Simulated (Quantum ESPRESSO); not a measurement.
**CdTe: deformation potentials from strained cells**

Aim: how do the band edges of CdTe move and split under small strains?

Method: DFT LDA, scalar-relativistic, plane waves, GBRV ultrasoft pseudopotentials, in Quantum ESPRESSO 7.5.

The database entry behind the starting cell differs from later determinations by our own check (an axis about 1.1 % short against later determinations), so it need not match the best structure at ambient conditions.

## Step 1: Starting point

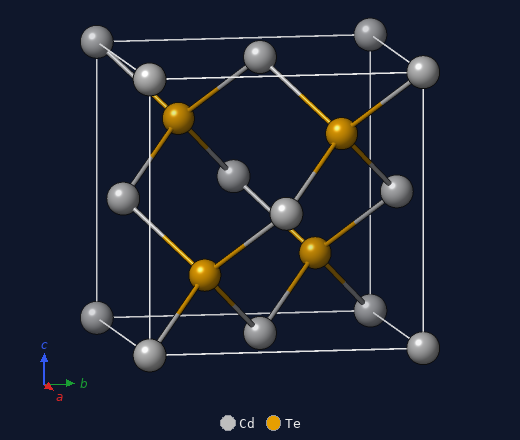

Start, viewed slightly off an axis; cadmium light grey, tellurium orange. This picture shows the conventional cell, with its axes. Bonds to atoms that aren't drawn are left out. Some periodic images of atoms are drawn too.

## Step 2: Ground state

The self-consistent density of the unstrained cell, on which its band runs build.

The input, scf.in:

```
&CONTROL
  calculation = 'scf'
  prefix      = 'x'
  outdir      = './tmp'
  pseudo_dir  = './pseudo'
  tprnfor     = .true.
  tstress     = .true.
/
&SYSTEM
  ibrav       = 0
  nat         = 2
  ntyp        = 2
  ecutwfc     = 40.0
  ecutrho     = 240.0
  occupations = 'fixed'
  nbnd        = 11
/
&ELECTRONS
  conv_thr         = 1.0d-12
  mixing_beta      = 0.7
  electron_maxstep = 100
/
ATOMIC_SPECIES
 Cd    112.4140  Cd.upf
 Te    127.6000  Te.upf
CELL_PARAMETERS angstrom
     0.000000000    3.205000000    3.205000000
     3.205000000    0.000000000    3.205000000
     3.205000000    3.205000000    0.000000000
ATOMIC_POSITIONS crystal
 Cd     0.000000000   0.000000000   0.000000000
 Te     0.250000000   0.250000000   0.250000000
K_POINTS automatic
 8 8 8 0 0 0
```

Command:

```bash
$ OMP_NUM_THREADS=1 mpirun -n 4 pw.x -nk 4 -in scf.in > scf.out
```

The program printed:

```text
Program PWSCF v.7.5

     This program is part of the open-source Quantum ESPRESSO suite
     for quantum simulation of materials; please cite
         "P. Giannozzi et al., J. Phys.:Condens. Matter 21 395502 (2009);
         "P. Giannozzi et al., J. Phys.:Condens. Matter 29 465901 (2017);
         "P. Giannozzi et al., J. Chem. Phys. 152 154105 (2020);
     in publications or presentations arising from this work. More details at

     Message from routine setup:
[...]
Computing stress (Cartesian axis) and pressure

     negative rho (up, down):  2.137E-02 0.000E+00
          total   stress  (Ry/bohr**3)                   (kbar)     P=        1.55
   0.00001053  -0.00000000  -0.00000000            1.55       -0.00       -0.00
   0.00000000   0.00001053   0.00000000            0.00        1.55        0.00
  -0.00000000  -0.00000000   0.00001053           -0.00       -0.00        1.55

     Writing all to output data dir ./tmp/x.save/ :
     XML data file, charge density, pseudopotentials, collected wavefunctions

   JOB DONE.
[key lines of the parts left out:]
!    total energy              =    -141.11254495 Ry
convergence has been achieved in  13 iterations
```

Wall time 6 s (4 MPI ranks of Arm Neoverse V2, shared host); peak memory 0.08 GiB; 23 s of CPU time.

Numbers from this step:

```
free energy                  : -1919.9340 eV
energy per atom              : -959.9670 eV
volume per atom              : 32.92 Å³
pressure                     : 0.155 GPa
gap on the ground-state mesh : 0.6007 eV
```

At this level the gap is 0.60 eV on the k-mesh of the self-consistent run, which can miss the band edges.

## Step 3: Effective masses

Central differences along 13 directions give the curvature at each extremum. Two step lengths are used, which the caption names.

The input, bands.in:

```
&CONTROL
  verbosity = 'high'
  calculation = 'bands'
  prefix      = 'x'
  outdir      = './tmp'
  pseudo_dir  = './pseudo'
/
&SYSTEM
  nbnd = 17
  ibrav       = 0
  nat         = 2
  ntyp        = 2
  ecutwfc     = 40.0
  ecutrho     = 240.0
  occupations = 'fixed'
/
&ELECTRONS
  diago_full_acc = .true.
  diago_thr_init = 1.0d-9
  conv_thr         = 1.0d-12
  mixing_beta      = 0.7
  electron_maxstep = 100
/
ATOMIC_SPECIES
 Cd    112.4140  Cd.upf
 Te    127.6000  Te.upf
CELL_PARAMETERS angstrom
     0.000000000    3.205000000    3.205000000
     3.205000000    0.000000000    3.205000000
     3.205000000    3.205000000    0.000000000
ATOMIC_POSITIONS crystal
 Cd     0.000000000   0.000000000   0.000000000
 Te     0.250000000   0.250000000   0.250000000
K_POINTS crystal
 106
   0.000000000  0.000000000  0.000000000 1
   0.000000000  0.004080733  0.004080733 1
   0.004080733  0.000000000  0.004080733 1
   0.004080733  0.004080733  0.000000000 1
   0.002885514  0.002885514  0.005771028 1
  -0.002885514  0.002885514  0.000000000 1
   0.002885514  0.005771028  0.002885514 1
  -0.002885514  0.000000000  0.002885514 1
      [... 98 more points cut here ...]
```

Command:

```bash
$ OMP_NUM_THREADS=1 mpirun -n 4 pw.x -nk 4 -in bands.in > bands.out
```

The program printed:

```text
[banner, memory and clock lines left out]
Program PWSCF v.7.5

     Atomic positions and unit cell read from directory:
     ./tmp/x.save/

     Message from routine setup:
     using ibrav=0 with symmetry is DISCOURAGED, use correct ibrav instead

     G-vector sticks info

     bravais-lattice index     =            0
     lattice parameter (alat)  =       8.5653  a.u.
     unit-cell volume          =     444.3352 (a.u.)^3
     number of atoms/cell      =            2
     number of atomic types    =            2
     number of electrons       =        18.00
[...]
k = 0.0058-0.0000 0.0000 (  1917 PWs)   bands (ev):

    -6.2523  -3.1146  -3.1146  -3.1146  -2.8239  -2.8239   5.2355   5.2399
[...]
15.4648

          k =-0.0000 0.0058 0.0000 (  1917 PWs)   bands (ev):

[...]
15.4648

          k = 0.0000-0.0000 0.0058 (  1917 PWs)   bands (ev):

[...]
15.4648

     [... levels at further points cut ...]
          k = 0.0125-0.0125-0.0125 (  1917 PWs)   bands (ev):

    -6.2510  -3.1144  -3.1144  -3.1138  -2.8239  -2.8239   5.1706   5.2370
     5.2370   5.9038   9.6800   9.6890   9.6890  12.7314  14.7251  14.7251
    15.4445

     XML data file, pseudopotentials, collected wavefunctions
```

Run time: 15 s. Hardware: 4 MPI ranks; peak memory 0.09 GiB.

This step gave:

```yaml
gap: 0.6007 eV
least_direct_gap_at_the_extrema: 0.6007 eV
```

Principal masses from central differences at 0.008 and 0.03 1/Å; none where several bands meet, where no mass tensor could be fitted or where the gap at the point is too small for a parabola; 0.04 and 0.08 1/Å away from Γ, extrapolated to zero step, since the plane-wave count jumps with k. Band extrema:

```
      band  point  k1  k2  k3  valleys in the zone  degeneracy  E - E_VBM (eV)  direct gap there (eV)  m1 (m_e)  m2 (m_e)  m3 (m_e)  DOS mass of one valley (m_e)  conductivity mass (m_e)  non-parabolicity (1/eV)
conduction      Γ   0   0   0                    1           1          0.6007                 0.6007    0.0492    0.0492    0.0492                        0.0492                   0.0492                      1.7
   valence      Γ   0   0   0                    1           3               0                 0.6007         -         -         -                             -                        -                        -
```

The refined gap is 0.601 eV, within a few meV of the value on the ground-state mesh. The valence top is threefold here, which spin–orbit coupling would split.

## Step 4: Ground state of the strained cell: uniform, +1 %

Uniform scaling of the cell gives the volume potentials and the stiffness against it.

The cell differs from the one that the last finished run ended in (a 4.533 → 4.578 Å, b 4.533 → 4.578 Å, c 4.533 → 4.578 Å).

scf.in: that of step 2 with these lines changed.

```diff
@@ -18,3 +18,3 @@
 &ELECTRONS
-  conv_thr         = 1.0d-12
+  conv_thr         = 1.0d-10
   mixing_beta      = 0.7
@@ -26,5 +26,5 @@
 CELL_PARAMETERS angstrom
-     0.000000000    3.205000000    3.205000000
-     3.205000000    0.000000000    3.205000000
-     3.205000000    3.205000000    0.000000000
+     0.000000000    3.237050000    3.237050000
+     3.237050000    0.000000000    3.237050000
+     3.237050000    3.237050000    0.000000000
 ATOMIC_POSITIONS crystal
@@ -33,2 +33,2 @@
 K_POINTS automatic
- 8 8 8 0 0 0
+ 6 6 6 0 0 0
```

Command:

```bash
$ OMP_NUM_THREADS=1 mpirun -n 4 pw.x -nk 4 -in scf.in > scf.out
```

The program printed:

```text
[banner, memory and clock lines left out]
Program PWSCF v.7.5

     Message from routine setup:
     using ibrav=0 with symmetry is DISCOURAGED, use correct ibrav instead

     G-vector sticks info

     bravais-lattice index     =            0
     lattice parameter (alat)  =       8.6509  a.u.
     unit-cell volume          =     457.7990 (a.u.)^3
     number of atoms/cell      =            2
     number of atomic types    =            2
     number of electrons       =        18.00
[...]
Total force =     0.000000     Total SCF correction =     0.000000

     Computing stress (Cartesian axis) and pressure

     negative rho (up, down):  2.133E-02 0.000E+00
          total   stress  (Ry/bohr**3)                   (kbar)     P=      -11.56
  -0.00007860  -0.00000000  -0.00000000          -11.56       -0.00       -0.00
  -0.00000000  -0.00007860  -0.00000000           -0.00      -11.56       -0.00
  -0.00000000  -0.00000000  -0.00007860           -0.00       -0.00      -11.56

     XML data file, charge density, pseudopotentials, collected wavefunctions
[key lines of the parts left out:]
!    total energy              =    -141.11173285 Ry
convergence has been achieved in  12 iterations
```

Run time: 3.9 s. Hardware: 4 MPI ranks; peak memory 0.24 GiB; 15 s of CPU time.

The run ends at a pressure of -1.16 GPa.

## Step 5: Strained cell: uniform, +1 %

The levels at the band extrema in this cell.

The input, bands.in:

```
&CONTROL
  verbosity = 'high'
  calculation = 'bands'
  prefix      = 'x'
  outdir      = './tmp'
  pseudo_dir  = './pseudo'
/
&SYSTEM
  nbnd = 17
  ibrav       = 0
  nat         = 2
  ntyp        = 2
  ecutwfc     = 40.0
  ecutrho     = 240.0
  occupations = 'fixed'
/
&ELECTRONS
  diago_full_acc = .true.
  diago_thr_init = 1.0d-9
  conv_thr         = 1.0d-10
  mixing_beta      = 0.7
  electron_maxstep = 100
/
ATOMIC_SPECIES
 Cd    112.4140  Cd.upf
 Te    127.6000  Te.upf
CELL_PARAMETERS angstrom
     0.000000000    3.237050000    3.237050000
     3.237050000    0.000000000    3.237050000
     3.237050000    3.237050000    0.000000000
ATOMIC_POSITIONS crystal
 Cd     0.000000000   0.000000000   0.000000000
 Te     0.250000000   0.250000000   0.250000000
K_POINTS crystal
 2
   0.000000000  0.000000000  0.000000000 1
   0.000000000  0.000000000  0.000000000 1
```

Command:

```bash
$ OMP_NUM_THREADS=1 mpirun -n 4 pw.x -nk 4 -in bands.in > bands.out
```

The program printed:

```text
[banner, memory and clock lines left out]
Program PWSCF v.7.5

     Atomic positions and unit cell read from directory:
     ./tmp/x.save/

     Message from routine setup:
     using ibrav=0 with symmetry is DISCOURAGED, use correct ibrav instead

     Message from routine divide_et_impera:
     suboptimal parallelization: some nodes have no k-points

     G-vector sticks info

     bravais-lattice index     =            0
     lattice parameter (alat)  =       8.6509  a.u.
     unit-cell volume          =     457.7990 (a.u.)^3
     number of atoms/cell      =            2
[...]
Davidson diagonalization with overlap

     Computing kpt #:     1  of     1 on this pool

     ethr =  1.00E-09,  avg # of iterations = 40.0

     End of band structure calculation

          k = 0.0000 0.0000 0.0000 (  1917 PWs)   bands (ev):

    -6.4335  -3.3669  -3.3669  -3.3669  -3.0996  -3.0996   4.8810   4.8810
     4.8810   5.3903   9.3443   9.3443   9.3443  12.2856  14.3508  14.3508
    15.0732

          k = 0.0000 0.0000 0.0000 (  1917 PWs)   bands (ev):

    -6.4335  -3.3669  -3.3669  -3.3669  -3.0996  -3.0996   4.8810   4.8810
     4.8810   5.3903   9.3443   9.3443   9.3443  12.2856  14.3508  14.3508
    15.0732

     XML data file, pseudopotentials, collected wavefunctions
```

It took 1.4 s on 4 MPI ranks; peak memory 0.24 GiB.

From the highest filled level of the list; bands 1 to 9 are filled. Levels at the listed points:

```
k1  k2  k3  band 7 (eV)  band 8 (eV)  band 9 (eV)  band 10 (eV)  band 11 (eV)  band 12 (eV)
 0   0   0            0            0            0        0.5093         4.463         4.463
 0   0   0            0            0            0        0.5093         4.463         4.463
```

## Step 6: Ground state of the strained cell: uniform, -1 %

The opposite sign, so that central differences cancel the even orders.

The cell differs from the one that the last finished run ended in (a 4.578 → 4.487 Å, b 4.578 → 4.487 Å, c 4.578 → 4.487 Å).

scf.in: that of step 4 with these lines changed.

```diff
@@ -26,5 +26,5 @@
 CELL_PARAMETERS angstrom
-     0.000000000    3.237050000    3.237050000
-     3.237050000    0.000000000    3.237050000
-     3.237050000    3.237050000    0.000000000
+     0.000000000    3.172950000    3.172950000
+     3.172950000    0.000000000    3.172950000
+     3.172950000    3.172950000    0.000000000
 ATOMIC_POSITIONS crystal
```

Command:

```bash
$ OMP_NUM_THREADS=1 mpirun -n 4 pw.x -nk 4 -in scf.in > scf.out
```

The program printed:

```text
[banner, memory and clock lines left out]
Program PWSCF v.7.5

     Message from routine setup:
     using ibrav=0 with symmetry is DISCOURAGED, use correct ibrav instead

     G-vector sticks info

     bravais-lattice index     =            0
     lattice parameter (alat)  =       8.4796  a.u.
     unit-cell volume          =     431.1380 (a.u.)^3
     number of atoms/cell      =            2
     number of atomic types    =            2
     number of electrons       =        18.00
[...]
Total force =     0.000000     Total SCF correction =     0.000000

     Computing stress (Cartesian axis) and pressure

     negative rho (up, down):  2.139E-02 0.000E+00
          total   stress  (Ry/bohr**3)                   (kbar)     P=       17.40
   0.00011831  -0.00000000  -0.00000000           17.40       -0.00       -0.00
  -0.00000000   0.00011831  -0.00000000           -0.00       17.40       -0.00
  -0.00000000  -0.00000000   0.00011831           -0.00       -0.00       17.40

     XML data file, charge density, pseudopotentials, collected wavefunctions
[key lines of the parts left out:]
!    total energy              =    -141.11104063 Ry
convergence has been achieved in  11 iterations
```

It took 3.5 s on 4 MPI ranks; peak memory 0.24 GiB; 14 s of CPU time.

The run ends at a pressure of 1.74 GPa.

## Step 7: Strained cell: uniform, -1 %

bands.in: that of step 5 with these lines changed.

```diff
@@ -27,5 +27,5 @@
 CELL_PARAMETERS angstrom
-     0.000000000    3.237050000    3.237050000
-     3.237050000    0.000000000    3.237050000
-     3.237050000    3.237050000    0.000000000
+     0.000000000    3.172950000    3.172950000
+     3.172950000    0.000000000    3.172950000
+     3.172950000    3.172950000    0.000000000
 ATOMIC_POSITIONS crystal
```

Command:

```bash
$ OMP_NUM_THREADS=1 mpirun -n 4 pw.x -nk 4 -in bands.in > bands.out
```

The program printed:

```text
[banner, memory and clock lines left out]
Program PWSCF v.7.5

     Atomic positions and unit cell read from directory:
     ./tmp/x.save/

     Message from routine setup:
     using ibrav=0 with symmetry is DISCOURAGED, use correct ibrav instead

     Message from routine divide_et_impera:
     suboptimal parallelization: some nodes have no k-points

     G-vector sticks info

     bravais-lattice index     =            0
     lattice parameter (alat)  =       8.4796  a.u.
     unit-cell volume          =     431.1380 (a.u.)^3
     number of atoms/cell      =            2
[...]
Davidson diagonalization with overlap

     Computing kpt #:     1  of     1 on this pool

     ethr =  1.00E-09,  avg # of iterations = 42.0

     End of band structure calculation

          k = 0.0000 0.0000 0.0000 (  1837 PWs)   bands (ev):

    -6.0567  -2.8576  -2.8576  -2.8576  -2.5425  -2.5425   5.6254   5.6254
     5.6254   6.3140  10.0381  10.0381  10.0381  13.1545  15.2168  15.2168
    15.8699

          k = 0.0000 0.0000 0.0000 (  1837 PWs)   bands (ev):

    -6.0567  -2.8576  -2.8576  -2.8576  -2.5425  -2.5425   5.6254   5.6254
     5.6254   6.3140  10.0381  10.0381  10.0381  13.1545  15.2168  15.2168
    15.8699

     XML data file, pseudopotentials, collected wavefunctions
```

Wall time 1.4 s (4 MPI ranks); peak memory 0.24 GiB.

From the highest filled level of the list; bands 1 to 9 are filled. Levels at the listed points:

```
k1  k2  k3  band 7 (eV)  band 8 (eV)  band 9 (eV)  band 10 (eV)  band 11 (eV)  band 12 (eV)
 0   0   0            0            0            0        0.6886         4.413         4.413
 0   0   0            0            0            0        0.6886         4.413         4.413
```

## Step 8: Ground state of the strained cell: along z, +1 %

A stretch along z lowers the symmetry: it can split degenerate edges and shift valleys on the z axis against those on x and y.

The cell differs from the one that the last finished run ended in (a 4.487 → 4.555 Å, b 4.487 → 4.555 Å, c 4.487 → 4.533 Å, γ 60.0 → 59.7°).

scf.in: that of step 6 with these lines changed.

```diff
@@ -26,5 +26,5 @@
 CELL_PARAMETERS angstrom
-     0.000000000    3.172950000    3.172950000
-     3.172950000    0.000000000    3.172950000
-     3.172950000    3.172950000    0.000000000
+     0.000000000    3.205000000    3.237050000
+     3.205000000    0.000000000    3.237050000
+     3.205000000    3.205000000    0.000000000
 ATOMIC_POSITIONS crystal
```

Command:

```bash
$ OMP_NUM_THREADS=1 mpirun -n 4 pw.x -nk 4 -in scf.in > scf.out
```

The program printed:

```text
[banner, memory and clock lines left out]
Program PWSCF v.7.5

     Message from routine setup:
     using ibrav=0 with symmetry is DISCOURAGED, use correct ibrav instead

     G-vector sticks info

     bravais-lattice index     =            0
     lattice parameter (alat)  =       8.6082  a.u.
     unit-cell volume          =     448.7785 (a.u.)^3
     number of atoms/cell      =            2
     number of atomic types    =            2
     number of electrons       =        18.00
[...]
Total force =     0.000000     Total SCF correction =     0.000000

     Computing stress (Cartesian axis) and pressure

     negative rho (up, down):  2.136E-02 0.000E+00
          total   stress  (Ry/bohr**3)                   (kbar)     P=       -2.95
  -0.00001579  -0.00000000  -0.00000000           -2.32       -0.00       -0.00
  -0.00000000  -0.00001579   0.00000000           -0.00       -2.32        0.00
   0.00000000   0.00000000  -0.00002863            0.00        0.00       -4.21

     XML data file, charge density, pseudopotentials, collected wavefunctions
[key lines of the parts left out:]
!    total energy              =    -141.11205110 Ry
convergence has been achieved in  11 iterations
```

The job ended after 5.4 s (4 MPI ranks; peak memory 0.24 GiB).

The run ends at a pressure of -0.29 GPa.

## Step 9: Strained cell: along z, +1 %

bands.in: that of step 7 with these lines changed.

```diff
@@ -27,5 +27,5 @@
 CELL_PARAMETERS angstrom
-     0.000000000    3.172950000    3.172950000
-     3.172950000    0.000000000    3.172950000
-     3.172950000    3.172950000    0.000000000
+     0.000000000    3.205000000    3.237050000
+     3.205000000    0.000000000    3.237050000
+     3.205000000    3.205000000    0.000000000
 ATOMIC_POSITIONS crystal
```

Command:

```bash
$ OMP_NUM_THREADS=1 mpirun -n 4 pw.x -nk 4 -in bands.in > bands.out
```

The program printed:

```text
[banner, memory and clock lines left out]
Program PWSCF v.7.5

     Atomic positions and unit cell read from directory:
     ./tmp/x.save/

     Message from routine setup:
     using ibrav=0 with symmetry is DISCOURAGED, use correct ibrav instead

     Message from routine divide_et_impera:
     suboptimal parallelization: some nodes have no k-points

     G-vector sticks info

     bravais-lattice index     =            0
     lattice parameter (alat)  =       8.6082  a.u.
     unit-cell volume          =     448.7785 (a.u.)^3
     number of atoms/cell      =            2
[...]
Davidson diagonalization with overlap

     Computing kpt #:     1  of     1 on this pool

     ethr =  1.00E-09,  avg # of iterations = 71.0

     End of band structure calculation

          k = 0.0000 0.0000 0.0000 (  1917 PWs)   bands (ev):

    -6.3100  -3.2013  -3.1989  -3.1989  -2.9184  -2.9161   5.0980   5.1334
     5.1334   5.6897   9.5692   9.5692   9.5729  12.5680  14.5547  14.7062
    15.2174

          k = 0.0000 0.0000 0.0000 (  1917 PWs)   bands (ev):

    -6.3100  -3.2013  -3.1989  -3.1989  -2.9184  -2.9161   5.0980   5.1334
     5.1334   5.6897   9.5692   9.5692   9.5729  12.5680  14.5547  14.7062
    15.2174

     XML data file, pseudopotentials, collected wavefunctions
```

Wall time 1.5 s (4 MPI ranks); peak memory 0.24 GiB.

From the highest filled level of the list; bands 1 to 9 are filled. Levels at the listed points:

```
k1  k2  k3  band 7 (eV)  band 8 (eV)  band 9 (eV)  band 10 (eV)  band 11 (eV)  band 12 (eV)
 0   0   0      -0.0354            0            0        0.5562         4.436         4.436
 0   0   0      -0.0354            0            0        0.5562         4.436         4.436
```

[end of part 1 of 2]

[Launcher and loader lines and one remark on files are left out of these logs.]

[Logs are printed without paths, hosts, clocks, repeated set-up lines and the standing remarks that a program may print on its own settings, such as how far it seeks lower states.]

[Hosts, paths, dates, database ids (printed as entryN), source tags and the programs' standing remarks are cut or masked in the printed files.]
